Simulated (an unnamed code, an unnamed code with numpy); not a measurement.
# Zn2SeS: pressure against V/V0, fitted and tested on a withheld row

System: Zn2SeS, 2 Zn, 1 Se and 1 S in the cell, space group R3m. Cell as run: a = 6.694, b = 6.694, c = 6.694 Å, angles 33.5, 33.5, 33.5°, 4 atoms. From the study “Zn2SeS: band edges against volume”.

Method: DFT PBEsol+D4, scalar-relativistic, plane waves, PAW (unnamed code). Settings shared by all rows: cutoff 420 eV, 9×9×9 k-mesh. A parabola through the 4 points from -3.8 to 5.3 GPa with the conduction minimum at Γ gives a gap of 1.49 eV and a slope of 51 meV/GPa at zero pressure. Semilocal functionals usually give gaps that are too small, and light masses that are too light along with them. Spin–orbit coupling is left out, which can shift and split bands of the heavier elements.

Computed values, one withheld:

```
V/V0  pressure (GPa)
0.85           17.44
 0.9            9.95
0.94            5.31
0.97            2.43
1.03               ?
1.06           -3.82
```

Q: What pressure should the row at V/V0 = 1.03 hold? Fit a suitable law to the other rows.

**Law.** The bulk modulus is B = −dP/d ln V, and it changes with volume, so the pressure is fitted as a parabola in u = ln(V/0.97). In symbols, P = c0 + c1 u + c2 u², with pressure in GPa.

**Fit.** Least squares on 5 rows gives c0 = 2.3651, c1 = -87.3399 and c2 = 201.009.

```csv
V/V0,u,computed,fit,computed − fit
0.85,-0.13206,17.44,17.405,0.035
0.9,-0.074901,9.95,10.035,-0.085
0.94,-0.031416,5.31,5.307,0.003
0.97,0,2.43,2.365,0.065
1.06,0.088728,-3.82,-3.802,-0.018
```

At V = 0.97, where u = 0, the slope gives B = −dP/d ln V = 87.3 GPa. The fit crosses zero pressure at u = 0.029, V = 0.9986.

**Prediction.** At V/V0 = 1.03, u = 0.060018, so the law predicts -2.153 GPa. The computed value is -2.07 GPa, 0.083 above the prediction. The row lies between fitted rows, so this is an interpolation. The miss is 1.6 times the rms residual of the fit, 0.051.

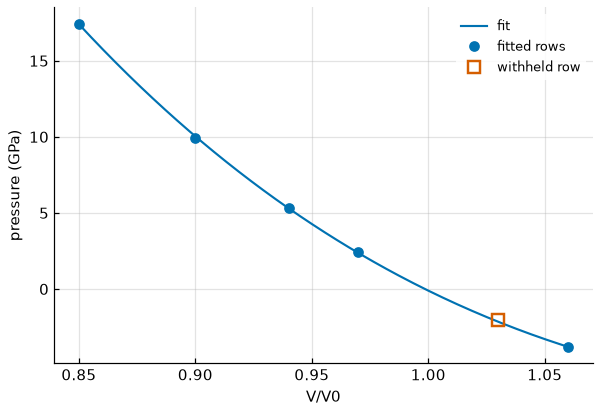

The rows, the fitted law and the withheld row.

Wall times in the study that this comes from, which may hold more runs than are used here (unnamed code, PBEsol+D4, Zn2SeS, 4 atoms, cutoff 420 eV), all on 4 threads of Arm Neoverse V2, shared host:

| run | k-mesh | dense mesh | runs | wall time |
| --- | --- | --- | --- | --- |
| SCF | 6×6×6 | – | 1 | 2 s |
| cell relaxation | 9×9×9 | – | 8 | 16 to 28 s each |
| SCF, dense-mesh levels and bands, from a saved state | 9×9×9 | 12×12×12 | 3 | 13 to 15 s each |
| SCF and states at listed k-points, from a saved state | 9×9×9 | – | 6 | 8.5 to 12 s each |
| SCF, dense-mesh levels and bands, from a saved state | 9×9×9 | 18×18×18 | 3 | 26 to 30 s each |

[Launcher and loader lines and one remark on files are left out of these logs.]

[Logs are printed without paths, hosts, clocks, repeated set-up lines and the standing remarks that a program may print on its own settings, such as how far it seeks lower states.]

[Hosts, paths, dates, database ids (printed as entryN), source tags and the programs' standing remarks are cut or masked in the printed files.]
